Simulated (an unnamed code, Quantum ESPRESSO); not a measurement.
# NaCl (Pm-3m): from Born charge to LO-TO splitting

Aim: work out the LO frequency and the static dielectric constant of NaCl (Pm-3m) from one linear-response run, then check them.

Method: DFT LDA, scalar-relativistic, plane waves, PseudoDojo norm-conserving pseudopotentials, in Quantum ESPRESSO 8.0 development, patched.

## (1) The relaxed structure

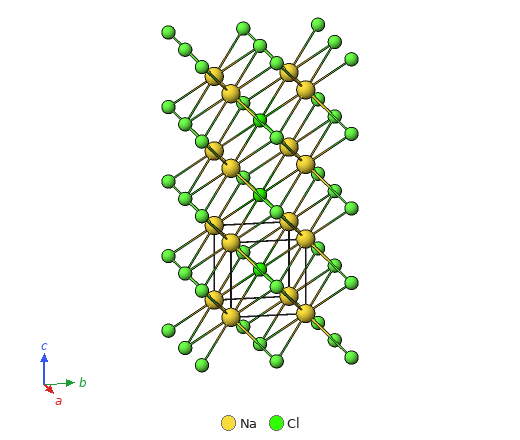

Start, viewed slightly off an axis; sodium yellow, chlorine green. 1×1×3 cells are drawn. Some periodic images of atoms are drawn too.

As a file:

```xyz
2
Lattice="3.3695 0.0000 0.0000 0.0000 3.3695 0.0000 0.0000 0.0000 3.3695" Properties=species:S:1:pos:R:3 pbc="T T T"
Na    0.0000    0.0000    0.0000
Cl    1.6848    1.6848    1.6848
```

This is the cell after its relaxation at this level of theory, not the database cell from which that began.

## (2) What the response run gave

A linear-response run on the relaxed cell, with the response to an electric field; only its zone-centre results are used. Cutoff 88 Ry, k mesh 8×8×8.

What it wrote:

```text
[banners, grids, parts of the stress and lines that vanish by symmetry left out]
Program PHONON v.8.0dev
     Dynamical matrices for q-points given in input
     (   1q-points):
[...]
Exchange-correlation= PW
                           (   1   4   0   0   0   0   0)
[...]
kinetic-energy cut-off    =      88.0000  Ry
     charge density cut-off    =     352.0000  Ry
     convergence threshold     =      1.0E-18
[...]
Exchange-correlation= PW
                           (   1   4   0   0   0   0   0)
[...]
q = (   0.0000000   0.0000000   0.0000000 )
     49 Sym.Ops. (with q -> -q+G )
     G cutoff =  361.5048  (  28671 G-vectors)     FFT grid: ( 40, 40, 40)
     number of k points=    35
[...]
Mode symmetry, O_h (m-3m)  point group:
[...]
Dielectric constant
[...]
End of electric fields calculation
          Dielectric constant in cartesian axis
          (       2.900691805       0.000000000       0.000000000 )
          (       0.000000000       2.900691805       0.000000000 )
          (       0.000000000       0.000000000       2.900691805 )
          Effective charges (d Force / dE) in cartesian axis without acoustic sum rule applied (asr)
           atom    1  Na    Mean Z*:        1.16936
      Ex  (        1.16936        0.00000        0.00000 )
      Ey  (        0.00000        1.16936        0.00000 )
      Ez  (        0.00000        0.00000        1.16936 )
           atom    2  Cl    Mean Z*:       -1.17068
      Ex  (       -1.17068        0.00000        0.00000 )
      Ey  (        0.00000       -1.17068        0.00000 )
      Ez  (        0.00000        0.00000       -1.17068 )
          Effective charges Sum: Mean:       -0.00132
[...]
Effective charges (d Force / dE) in cartesian axis with asr applied:
           atom    1  Na    Mean Z*:        1.17002
[...]
atom    2  Cl    Mean Z*:       -1.17002
[...]
Dielectric constant from finite-differences
          (       2.900677734       0.000000000       0.000000000 )
          (       0.000000000       2.900677734       0.000000000 )
          (       0.000000000       0.000000000       2.900677734 )
[...]
(       0.000000000       0.000000000       0.000000000 )
          (       0.000000000       0.000000000      -0.000000000 )
          (       0.000000000       0.000000000       0.000000000 )
          (       0.000000000       0.000000000       0.000000000 )
          (       0.000000000       0.000000000       0.000000000 )
          (       0.000000000       0.000000000       0.000000000 )
          (       0.000000000       0.000000000       0.000000000 )
          (       0.000000000       0.000000000       0.000000000 )
[...]
(       0.000000000       0.000000000       0.000000000 )
          (       0.000000000       0.000000000       0.000000000 )
          (       0.000000000      -0.000000000       0.000000000 )
          (      -0.000000000       0.000000000       0.000000000 )
          (       0.000000000       0.000000000       0.000000000 )
[...]
Representation #   1 modes #   1   2   3
[...]
End of self-consistent calculation
     Convergence has been achieved
     Representation #   2 modes #   4   5   6
[...]
End of self-consistent calculation
     Convergence has been achieved
[...]
Dielectric constant in cartesian axis
          (       2.900691805       0.000000000       0.000000000 )
          (       0.000000000       2.900691805       0.000000000 )
          (       0.000000000       0.000000000       2.900691805 )
          Effective charges (d Force / dE) in cartesian axis without acoustic sum rule applied (asr)
           atom    1  Na    Mean Z*:        1.16936
      Ex  (        1.16936        0.00000        0.00000 )
      Ey  (        0.00000        1.16936        0.00000 )
      Ez  (        0.00000        0.00000        1.16936 )
           atom    2  Cl    Mean Z*:       -1.17068
      Ex  (       -1.17068        0.00000        0.00000 )
      Ey  (        0.00000       -1.17068        0.00000 )
      Ez  (        0.00000        0.00000       -1.17068 )
          Effective charges Sum: Mean:       -0.00132
[...]
Effective charges (d Force / dE) in cartesian axis with asr applied:
           atom    1  Na    Mean Z*:        1.17002
[...]
atom    2  Cl    Mean Z*:       -1.17002
[...]
q = (    0.000000000   0.000000000   0.000000000 )
[...]
freq (    1) =       0.360322 [THz] =      12.019051 [cm-1]
     freq (    2) =       0.360322 [THz] =      12.019051 [cm-1]
     freq (    3) =       0.360322 [THz] =      12.019051 [cm-1]
     freq (    4) =       3.425160 [THz] =     114.251037 [cm-1]
     freq (    5) =       3.425160 [THz] =     114.251037 [cm-1]
     freq (    6) =       3.425160 [THz] =     114.251037 [cm-1]
[...]
Mode symmetry, O_h (m-3m)  point group:
     freq (   1-   3) =         12.0  [cm-1]   --> T_1u G_15  G_4- I
     freq (   4-   6) =        114.3  [cm-1]   --> T_1u G_15  G_4- I

   JOB DONE.
```

```csv
quantity,value
cell volume Ω (Å³),38.256
mass of Na (u),22.990
mass of Cl (u),35.450
"Born charge of Na, raw (e)",1.169
"Born charge of Cl, raw (e)",-1.171
ε∞,2.901
ω(TO) after the sum rule (cm⁻¹),113.2
```

## (3) The calculation

The charges must sum to zero over the cell; taking off their mean, -0.001 e, leaves Z* = 1.170 e on Na. In the polar mode Na moves against Cl, so the reduced mass is μ = 22.99 × 35.45 / 58.44 = 13.946 u.

A longitudinal wave builds up a field that adds to the restoring force: ω(LO)² = ω(TO)² + 4π Z*² / (μ Ω ε∞), in Hartree atomic units. With μ = 25422 electron masses and Ω = 258.16 bohr³ the second term is 9.0368e-07 Ha², or 43530 cm⁻² (1 Ha = 219474.6 cm⁻¹).

So ω(LO) = √(12823 + 43530) = 237.4 cm⁻¹, and by the Lyddane-Sachs-Teller relation ε₀ = ε∞ (ω(LO)/ω(TO))² = 12.75.

## (4) Check against the program

The analysis program adds the same non-analytic term to the full matrix, here for q along (1 0 0).

What it wrote:

```text
[banner, memory and clock lines left out]
Program DYNMAT v.8.0dev

     Reading Dynamical Matrix from file g.dyn
     ...Force constants read
     ...epsilon and Z* read
     ...Raman cross sections read

     Polarizability (A^3 units)
     multiply by 0.612158 for Clausius-Mossotti correction (not under assume_isolated = 'mt')
         5.786313    0.000000    0.000000
         0.000000    5.786313    0.000000
         0.000000    0.000000    5.786313

     IR activities are in (D/A)^2/amu units

# mode   [cm-1]    [THz]      IR
    1     -0.00   -0.0000    0.0000
    2     -0.00   -0.0000    0.0000
    3      0.00    0.0000    0.0000
    4    113.24    3.3950    2.2647
    5    113.24    3.3950    2.2647
    6    237.39    7.1166    2.2647
```

ε₀ comes from the program's run without a direction of q.

```
    quantity  by hand  program
ω(LO) (cm⁻¹)    237.4    237.4
          ε₀    12.75    12.75
```

## (5) Outcome

```yaml
to_mode: 113.2 cm⁻¹
lo_mode: 237.4 cm⁻¹
static_dielectric_constant: 12.75
```

In words: The LO mode of NaCl (Pm-3m) lies at 237 cm⁻¹, 124 cm⁻¹ above the TO mode; the formula meets the program within 0.1 cm⁻¹, as it must for a cubic crystal with one polar mode. ω(LO)² − ω(TO)² goes with Z*²/ε∞: an error of 5 % in ε∞ would move the LO mode by 4.4 cm⁻¹, and semilocal functionals tend to overestimate ε∞. The acoustic modes of the response miss zero by 12 cm⁻¹, a numerical error that can touch the optical modes as well. These are harmonic values at zero temperature, at the volume of this functional, for the structure held cubic; stability elsewhere in the zone is no part of this calculation.

Measured cost of this study's runs, whether or not they are used above (LDA, NaCl, 2 atoms, k-mesh 8×8×8, cutoff 88 Ry), on shared hosts:

| program | run | hardware | runs | wall time |
| --- | --- | --- | --- | --- |
| Quantum ESPRESSO's pw.x | SCF | 2 MPI ranks of Intel Xeon Platinum 8375C at 2.90GHz (Ice Lake) | 1 | 7.7 s |
| Quantum ESPRESSO's ph.x | phonons by linear response | 2 MPI ranks of Intel Xeon Platinum 8375C at 2.90GHz (Ice Lake) | 1 | 7.6 min |
| Quantum ESPRESSO's dynmat.x | zone-centre modes, IR and Raman | 1 thread of Intel Xeon Platinum 8375C at 2.90GHz (Ice Lake) | 2 | 0.55 to 0.57 s each |

Each time is that of one step. Some steps read the files of earlier runs, which need not all be listed here.

[Host names and launcher messages were left out of these logs when they were recorded.]

[Logs are printed without paths, hosts, clocks, repeated set-up lines and the standing remarks that a program may print on its own settings, such as how far it seeks lower states.]

[Hosts, paths, dates, database ids (printed as entryN), source tags and the programs' standing remarks are cut or masked in the printed files.]
